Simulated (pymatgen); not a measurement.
# Cu₂H₃ClO₃ seen with X-rays and with neutrons

Cu₂H₃ClO₃ in the monoclinic space group C2/m; a = 10.123 Å, b = 6.911 Å, c = 6.161 Å and β = 115.9° (computed by DFT). Both patterns were computed from this one structure by kinematic theory, for Cu Kα radiation (1.5418 Å) and neutrons of 1.494 Å (nuclear scattering alone). The axis d doesn’t depend on the wavelength, so lines of the same planes stand at the same place.

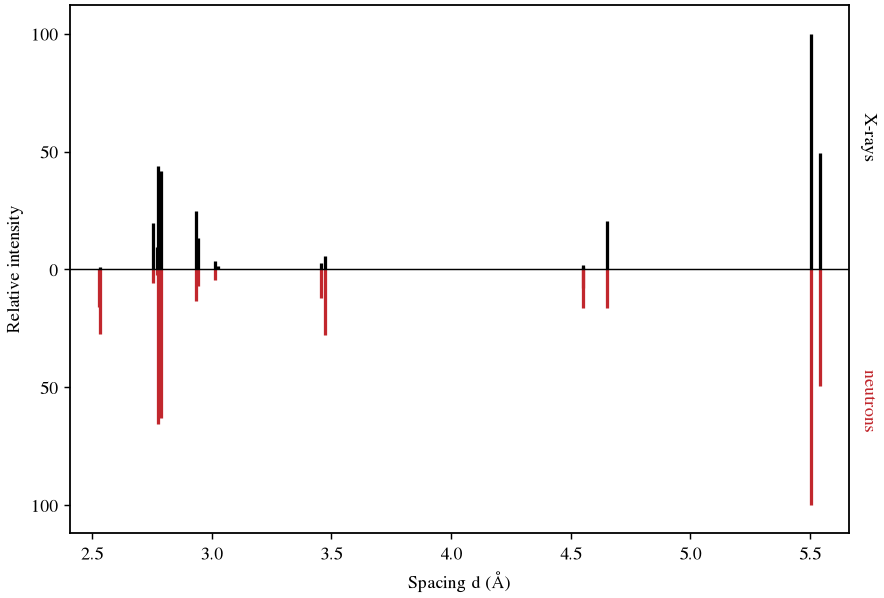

(110), at d = 5.505 Å, is the strongest line with both in the range shown. (312̄) goes from 1 % with X-rays to 28 % with neutrons. X-rays scatter from electrons, so Cu with 29 of them outweighs H with 1, and the atoms' scattering falls off towards small d. Neutrons scatter from nuclei, without such a fall-off, and with scattering lengths that have nothing to do with the number of electrons: 7.7 fm for Cu, 9.6 fm for Cl, 5.8 fm for O and −3.7 fm for H. The negative sign of H means a phase opposite to that of the other nuclei. The X-ray pattern was computed with B factors of 1.0 to 2.0 Å², the neutron pattern with the atoms at rest. Both patterns are scaled to their strongest line in the range shown; lines under about 1 % are missing. The structure is taken as given: this run doesn't tell whether it is the form that the compound takes at room conditions.

What the underlying runs cost (pymatgen, Cu2H3ClO3), all on 1 thread of Arm Neoverse N1, shared host:

| run | wall time |
| --- | --- |
| X-ray powder pattern | 7.2 s |
| neutron powder pattern | 3.2 s |
